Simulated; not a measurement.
# GeICl₃: one molecule under many settings

How do the results and run time of GeICl₃ respond when the settings are drawn wide?

Method: the settings change from run to run; program: unnamed code, Gaussian basis.

### Step 1. The relaxed structure

An earlier PBE0-D4 in a triple-zeta def2 set relaxation fixed the geometry. I takes a core potential in def2 sets; no spin-orbit term is included.

5 atoms, charge 0, spin multiplicity 1.

Atoms are counted from 1 here; the program's logs count them from 0.

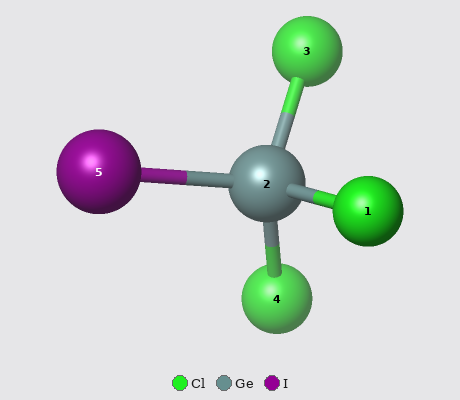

The geometry (chlorine green, germanium teal, iodine purple); atoms are numbered from 1 in the order of the file.

### Step 2. wB97M-V/def2-TZVP

Set apart from the defaults: unrestricted orbitals, coordinates scaled by 0.96, relativity set to scalar.

in.yaml

```yaml
crystal:
  periodic: [false, false, false]
  atoms:
    - {symbol: Cl, position_ang: [-1.347640, -0.621329, 1.411729]}
    - {symbol: Ge, position_ang: [0.011800, -0.059009, -0.000655]}
    - {symbol: Cl, position_ang: [1.870421, -0.588706, 0.650547]}
    - {symbol: Cl, position_ang: [-0.383860, -1.086401, -1.717348]}
    - {symbol: I, position_ang: [-0.102818, 2.284692, -0.384113]}
basis:
  gaussian: {orbitals: def2-TZVP}
magnetization: {spin_polarized: true, initial_magnetization: 0}
hamiltonian: {xc: {name: wB97M-V}, pseudopotentials: {relativity: scalar}}
```

Run with:

```console
dft run in.yaml --threads 4 --pin off --events-out ev --progress --plain --max-ram 10444MiB
```

What it wrote:

```text
Functional definition: wB97M-V
  name "wB97M-V"
  cite "Mardirossian & Head-Gordon, J. Chem. Phys. 144, 214110 (2016) doi:10.1063/1.4952647"
  cite "Becke, J. Chem. Phys. 107, 8554 (1997) doi:10.1063/1.475007"
  cite "Vydrov & Van Voorhis, J. Chem. Phys. 133, 244103 (2010) doi:10.1063/1.3521275"
  # Of w^i u^j: cxij and so on, Table III.
  parameter omega = 0.3/bohr
  parameter cx = 0.15
  parameter cx01 = 1.007
  parameter cx10 = 0.259
  parameter css00 = 0.443
  parameter css04 = -1.437
  parameter css10 = -4.535
  parameter css20 = -3.390
  parameter css43 = 4.278
  parameter cos00 = 1.000
  parameter cos10 = 1.358
  parameter cos20 = 2.924
  parameter cos21 = -8.812
  parameter cos60 = -1.390
  parameter cos61 = 9.142
  parameter b = 6.0
  parameter c = 0.01
  gx(w, u) = 1 - cx + cx01*u + cx10*w
  gss(w, u) = css00 + css04*u^4 + css10*w + css20*w^2 + css43*w^4*u^3
  gos(w, u) = cos00 + cos10*w + (cos20 + cos21*u)*w^2 + (cos60 + cos61*u)*w^6
  exchange = spin_sum(e_x_unif_sr(omega)*gx(b97_w, b97_u_x)) + cx*exact_x_sr(omega) + exact_x_lr(omega)
  correlation = spin_sum(e_c_pw_mod_same_spin*gss(b97_w, b97_u_same))
      + integral(e_c_pw_mod_opposite_spin*gos(b97_w_opposite, b97_u_opposite)) + vv10(b, c)
1564 factors; their error is unknown
251 factors; integrals over basis functions are off by at most 5.3e-5 eV
mean field evaluation 1: about -102754.6316 eV, gradient 2.1e1 eV
mean field evaluation 2: about -102754.5755 eV, gradient 2.6e1 eV
mean field evaluation 4: about -102756.4714 eV, gradient 5.3e-1 eV
mean field evaluation 8: about -102756.8582 eV, gradient 3.0e-1 eV
mean field evaluation 16: about -102756.8583 eV, gradient 2.9e-5 eV
mean field -102756.85829521 eV, -3776.2448912486 hartree, gradient 2.9e-5 eV, S^2 0.000000; 0 other end points of the search recorded, 0 dependent functions left out
reference -102756.85833693 eV, -3776.2448927819 hartree; 54, 54 occupied and 155, 155 virtual orbitals, 1564 factors
Total energy: -102756.85833693 eV, -3776.2448927819 hartree
Relativity: scalar
```

It took 20 s on 4 threads of Arm Neoverse V2, shared host; peak memory 1.5 GiB.

⟨S²⟩ 0.000.

### Step 3. r2SCAN0/STO-3G

This run has D4 dispersion, high accuracy.

in.yaml

```yaml
crystal:
  periodic: [false, false, false]
  atoms:
    - {symbol: Cl, position_ang: [-1.403792, -0.647218, 1.470551]}
    - {symbol: Ge, position_ang: [0.012292, -0.061468, -0.000682]}
    - {symbol: Cl, position_ang: [1.948356, -0.613236, 0.677654]}
    - {symbol: Cl, position_ang: [-0.399854, -1.131667, -1.788904]}
    - {symbol: I, position_ang: [-0.107102, 2.379888, -0.400117]}
basis:
  gaussian: {orbitals: STO-3G}
hamiltonian: {xc: {name: r2SCAN0}, dispersion: d4}
accuracy: high
output: {forces: true}
```

Same command.

What it wrote:

```text
Functional definition: r2SCAN0
  name "r2SCAN0"
  cite "Bursch, Neugebauer, Ehlert & Grimme, J. Chem. Phys. 156, 134105 (2022) doi:10.1063/5.0086040"
  cite "Furness, Kaplan, Ning, Perdew & Sun, J. Phys. Chem. Lett. 11, 8208 (2020) doi:10.1021/acs.jpclett.0c02405"
  cite "Furness, Kaplan, Ning, Perdew & Sun, J. Phys. Chem. Lett. 11, 9248 (2020) doi:10.1021/acs.jpclett.0c03077"
  parent r2scan
  parameter a = 0.25
  parameter k0 = 0.174
  parameter k1 = 0.065
  parameter a1 = 4.9479
  exchange = (1 - a)*r2scan_x(k0 = k0, k1 = k1, a1 = a1) + a*exact_x
  correlation = r2scan_c
1188 factors; integrals over basis functions are off by at most 2.4e-8 eV
mean field evaluation 1: about -279513.9019 eV, gradient 3.0e1 eV
mean field evaluation 2: about -279515.1944 eV, gradient 2.6e1 eV
mean field evaluation 4: about -279518.2653 eV, gradient 1.3e-1 eV
mean field evaluation 8: about -279518.2514 eV, gradient 2.9e-4 eV
mean field evaluation 16: about -279518.2514 eV, gradient 1.2e-8 eV
mean field -279518.25142119 eV, -10272.1062754529 hartree, gradient 1.2e-8 eV, S^2 0.000000; 0 other end points of the search recorded, 0 dependent functions left out
the calculation of the forces begins
reference -279518.25142148 eV, -10272.1062754635 hartree; 68, 68 occupied and 4, 4 virtual orbitals, 1188 factors
Total energy: -279518.33155940 eV, -10272.1092204780 hartree
Atom 0 at    -1.403792    -0.647218     1.470551 Å, force    -0.046953    -0.099602     0.065655 eV/Å
Atom 1 at     0.012292    -0.061468    -0.000682 Å, force    -0.016503     0.331762    -0.054000 eV/Å
Atom 2 at     1.948356    -0.613236     0.677654 Å, force     0.073445    -0.098022     0.037259 eV/Å
Atom 3 at    -0.399854    -1.131667    -1.788904 Å, force    -0.011061    -0.116651    -0.051540 eV/Å
Atom 4 at    -0.107102     2.379888    -0.400117 Å, force     0.001072    -0.017486     0.002626 eV/Å
Dipole moment:    -0.012794     0.262636    -0.043022 e Å
```

It took 5.5 s on 4 threads of Arm Neoverse V2, shared host; peak memory 0.47 GiB.

Largest force 0.337 eV/Å, dipole 1.28 D.

### Step 4. PBE0/def2-SVP

Options: multiplicity 3, D4 dispersion, the search for lower states set to off.

Edit in.yaml of step 3 so:

```diff
@@ -9,5 +9,6 @@
 basis:
-  gaussian: {orbitals: STO-3G}
-hamiltonian: {xc: {name: r2SCAN0}, dispersion: d4}
-accuracy: high
+  gaussian: {orbitals: def2-SVP}
+magnetization: {spin_polarized: true, initial_magnetization: 2}
+hamiltonian: {xc: {name: PBE0}, dispersion: d4}
+scf: {lower_state_search: off}
 output: {forces: true}
```

Launched as before.

What it wrote:

```text
Functional definition: PBE0
  name "PBE0"
  cite "Adamo & Barone, J. Chem. Phys. 110, 6158 (1999) doi:10.1063/1.478522"
  cite "Perdew, Burke & Ernzerhof, Phys. Rev. Lett. 77, 3865 (1996) doi:10.1103/PhysRevLett.77.3865"
  parent pbe
  parameter a = 0.25
  parameter kappa = 0.804
  parameter beta = 0.06672455060314922
  exchange = (1 - a)*pbe_x(kappa = kappa, mu = beta*pi^2/3) + a*exact_x
  correlation = pbe_c(beta = beta)
these checks for a lower state are left out or cut short: stability, starts, cluster_reference, orbital_swaps, neighbouring_geometries, increment
1121 factors; integrals over basis functions are off by at most 4.4e-4 eV
mean field evaluation 1: about -102147.7581 eV, gradient 1.6e1 eV
mean field evaluation 2: about -102141.0178 eV, gradient 3.3e1 eV
mean field evaluation 4: about -102149.2555 eV, gradient 2.6e0 eV
mean field evaluation 8: about -102149.4118 eV, gradient 2.5e-1 eV
mean field evaluation 16: about -102149.4123 eV, gradient 2.9e-3 eV
mean field evaluation 32: about -102149.4123 eV, gradient 6.7e-4 eV
mean field -102149.41242472 eV, -3753.9216672501 hartree, gradient 3.6e-6 eV, S^2 2.003676; 0 other end points of the search recorded, 0 dependent functions left out
the calculation of the forces begins
reference -102149.41244682 eV, -3753.9216680621 hartree; 55, 53 occupied and 57, 59 virtual orbitals, 1121 factors
Total energy: -102149.66340596 eV, -3753.9308906404 hartree
Atom 0 at    -1.403792    -0.647218     1.470551 Å, force    -1.171434    -0.580468     1.199830 eV/Å
Atom 1 at     0.012292    -0.061468    -0.000682 Å, force    -0.100376    -2.730099     0.365462 eV/Å
Atom 2 at     1.948356    -0.613236     0.677654 Å, force     1.764211    -0.462909     0.611495 eV/Å
Atom 3 at    -0.399854    -1.131667    -1.788904 Å, force    -0.355924    -0.974256    -1.433062 eV/Å
Atom 4 at    -0.107102     2.379888    -0.400117 Å, force    -0.136476     4.747731    -0.743724 eV/Å
Dipole moment:     0.003898     0.804901    -0.116948 e Å
Checks for a lower state left out: stability, starts, cluster_reference, orbital_swaps, neighbouring_geometries, increment
```

It took 6 s on 4 threads of Arm Neoverse V2, shared host; peak memory 0.49 GiB.

Largest force 4.808 eV/Å, dipole 3.91 D, ⟨S²⟩ 2.004.

### Step 5. wB97X-V/ANO-RCC-VTZP

Edit in.yaml of step 4 so:

```diff
@@ -9,6 +9,4 @@
 basis:
-  gaussian: {orbitals: def2-SVP}
-magnetization: {spin_polarized: true, initial_magnetization: 2}
-hamiltonian: {xc: {name: PBE0}, dispersion: d4}
-scf: {lower_state_search: off}
+  gaussian: {orbitals: ANO-RCC-VTZP}
+hamiltonian: {xc: {name: wB97X-V}}
 output: {forces: true}
```

The command is unchanged.

What it wrote:

```text
Functional definition: wB97X-V
  name "wB97X-V"
  cite "Mardirossian & Head-Gordon, Phys. Chem. Chem. Phys. 16, 9904 (2014) doi:10.1039/C3CP54374A"
  cite "Becke, J. Chem. Phys. 107, 8554 (1997) doi:10.1063/1.475007"
  cite "Vydrov & Van Voorhis, J. Chem. Phys. 133, 244103 (2010) doi:10.1063/1.3521275"
  parameter omega = 0.3/bohr
  parameter cx = 0.167
  parameter cx1 = 0.603
  parameter cx2 = 1.194
  parameter css0 = 0.556
  parameter css1 = -0.257
  parameter cos0 = 1.219
  parameter cos1 = -1.850
  parameter b = 6.0
  parameter c = 0.01
  exchange = spin_sum(e_x_unif_sr(omega)*poly(b97_u_x, 1 - cx, cx1, cx2)) + cx*exact_x_sr(omega) + exact_x_lr(omega)
  correlation = spin_sum(e_c_pw_same_spin*poly(b97_u_same, css0, css1))
      + integral(e_c_pw_opposite_spin*poly(b97_u_opposite, cos0, cos1)) + vv10(b, c)
1511 factors; integrals over basis functions are off by at most 5.2e-4 eV
328 factors; integrals over basis functions are off by at most 6.1e-6 eV
mean field evaluation 1: about -288408.2291 eV, gradient 3.0e1 eV
mean field evaluation 2: about -288408.2171 eV, gradient 4.0e1 eV
mean field evaluation 4: about -288410.3505 eV, gradient 9.3e-1 eV
mean field evaluation 8: about -288410.3926 eV, gradient 1.7e-1 eV
mean field evaluation 16: about -288410.3927 eV, gradient 7.1e-5 eV
mean field -288410.39268560 eV, -10598.8864396102 hartree, gradient 7.1e-5 eV, S^2 0.000000; 0 other end points of the search recorded, 0 dependent functions left out
the calculation of the forces begins
reference -288410.39268269 eV, -10598.8864395034 hartree; 68, 68 occupied and 145, 145 virtual orbitals, 1511 factors
Total energy: -288410.39268269 eV, -10598.8864395034 hartree
Relativity: scalar
Atom 0 at    -1.403792    -0.647218     1.470551 Å, force     0.074839     0.028637    -0.077245 eV/Å
Atom 1 at     0.012292    -0.061468    -0.000682 Å, force    -0.003343     0.054275    -0.008211 eV/Å
Atom 2 at     1.948356    -0.613236     0.677654 Å, force    -0.101916     0.027511    -0.035563 eV/Å
Atom 3 at    -0.399854    -1.131667    -1.788904 Å, force     0.021879     0.054864     0.094436 eV/Å
Atom 4 at    -0.107102     2.379888    -0.400117 Å, force     0.008541    -0.165287     0.026583 eV/Å
Dipole moment:    -0.010221     0.209512    -0.034304 e Å
```

Wall time 34 s (4 threads of Arm Neoverse V2, shared host); peak memory 1.2 GiB.

Largest force 0.168 eV/Å, dipole 1.02 D.

### Step 6. SPW92/def2-mTZVP

Options: a grid of angular degree 23.

Edit in.yaml of step 5 so:

```diff
@@ -9,4 +9,4 @@
 basis:
-  gaussian: {orbitals: ANO-RCC-VTZP}
-hamiltonian: {xc: {name: wB97X-V}}
+  gaussian: {orbitals: def2-mTZVP, final_grid: {core_spheres: 8, valence_spheres: 7, degree: 23}}
+hamiltonian: {xc: {name: SPW92}}
 output: {forces: true}
```

Same command.

What it wrote:

```text
Functional definition: SPW92
  name "SPW92"
  cite "Dirac, Proc. Camb. Phil. Soc. 26, 376 (1930) doi:10.1017/S0305004100016108"
  cite "Slater, Phys. Rev. 81, 385 (1951) doi:10.1103/PhysRev.81.385"
  cite "Perdew & Wang, Phys. Rev. B 45, 13244 (1992) doi:10.1103/PhysRevB.45.13244"
  exchange = slater_x
  correlation = pw_c
1343 factors; their error is unknown
mean field evaluation 1: about -101970.3340 eV, gradient 3.4e1 eV
mean field evaluation 2: about -101967.8966 eV, gradient 5.5e1 eV
mean field evaluation 4: about -101971.7355 eV, gradient 2.3e0 eV
mean field evaluation 8: about -101971.7495 eV, gradient 3.8e-2 eV
mean field evaluation 16: about -101971.7173 eV, gradient 2.3e-5 eV
mean field -101971.71733192 eV, -3747.3914930355 hartree, gradient 2.3e-5 eV, S^2 0.000000; 0 other end points of the search recorded, 0 dependent functions left out
the calculation of the forces begins
reference -101971.71737263 eV, -3747.3914945317 hartree; 54, 54 occupied and 84, 84 virtual orbitals, 1343 factors
Total energy: -101971.71737263 eV, -3747.3914945317 hartree
Atom 0 at    -1.403792    -0.647218     1.470551 Å, force    -0.054436    -0.023318     0.056742 eV/Å
Atom 1 at     0.012292    -0.061468    -0.000682 Å, force    -0.003382     0.164785    -0.031400 eV/Å
Atom 2 at     1.948356    -0.613236     0.677654 Å, force     0.069081    -0.021513     0.024443 eV/Å
Atom 3 at    -0.399854    -1.131667    -1.788904 Å, force    -0.014557    -0.039958    -0.063442 eV/Å
Atom 4 at    -0.107102     2.379888    -0.400117 Å, force     0.003294    -0.079997     0.013656 eV/Å
Dipole moment:    -0.011607     0.237438    -0.038854 e Å
```

Run time: 0.65 s. Hardware: 4 threads of Arm Neoverse V2, shared host; peak memory 0.47 GiB.

Largest force 0.168 eV/Å, dipole 1.16 D.

(Continued in part 2 of 2.)
